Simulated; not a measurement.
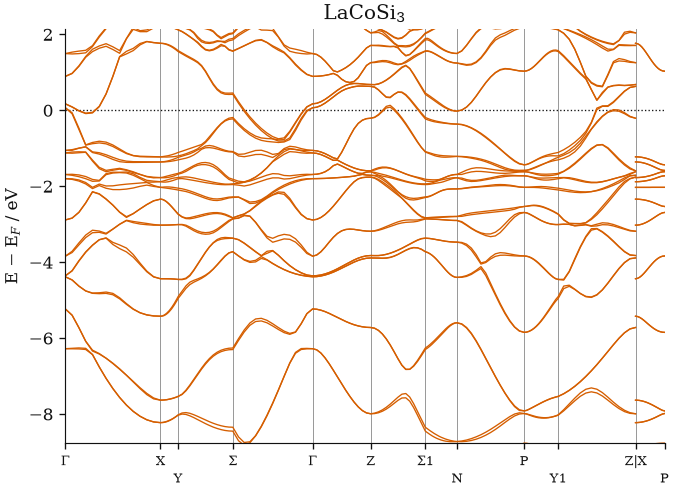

Band structure. Energies are counted from the Fermi level.

Question: Which Bravais lattice do the labels of the path belong to?

Answer: A body-centred tetragonal lattice: the path Γ–X–Y–Σ–Γ–Z–Σ1–N–P–Y1–Z|X–P runs through the special points of its Brillouin zone.

Structure: LaCoSi3, space group I4mm (No. 107), 5 atoms in the primitive cell; a = 4.164 Å, c = 9.641 Å (tetragonal axes).

Level of theory: PBEsol, built-in PAW, non-collinear spin, ferromagnetic start that ends with little or no moment, spin-orbit coupling, 9×9×9 k mesh, 420 eV cutoff, Fermi-Dirac smearing of 0.05 eV.

Question: Does this material conduct, going by its bands?

Answer: A metal: bands cross the Fermi level along this path.

The PAW data sets were made with another functional. The cell comes from a database of computed structures, and whether it is the stable form of this composition wasn't checked. Bands are joined in order of energy, so crossings between the computed points show as kinks or gaps. In reduced coordinates of the cell that was run, X is (0, 0, 0.5), Y is (−0.093, 0.093, 0.5), Σ is (−0.297, 0.297, 0.297), Z is (0.5, 0.5, −0.5), Σ1 is (0.297, 0.703, −0.297), N is (0, 0.5, 0), P is (0.25, 0.25, 0.25) and Y1 is (0.5, 0.5, −0.093).

Time and hardware: the PBEsol band structure with spin-orbit coupling behind this (5 atoms in its input) needed 1.8 min (wall time) on 2 threads of AMD EPYC 9R45 (Zen 5), with a peak memory of 1.9 GiB. Command: `dft run input.yaml --threads 2 --pin off --max-ram 5632MiB --backend cpu --events-out ev --progress --plain --runs-dir out`. The host was shared, and the program was a development build.
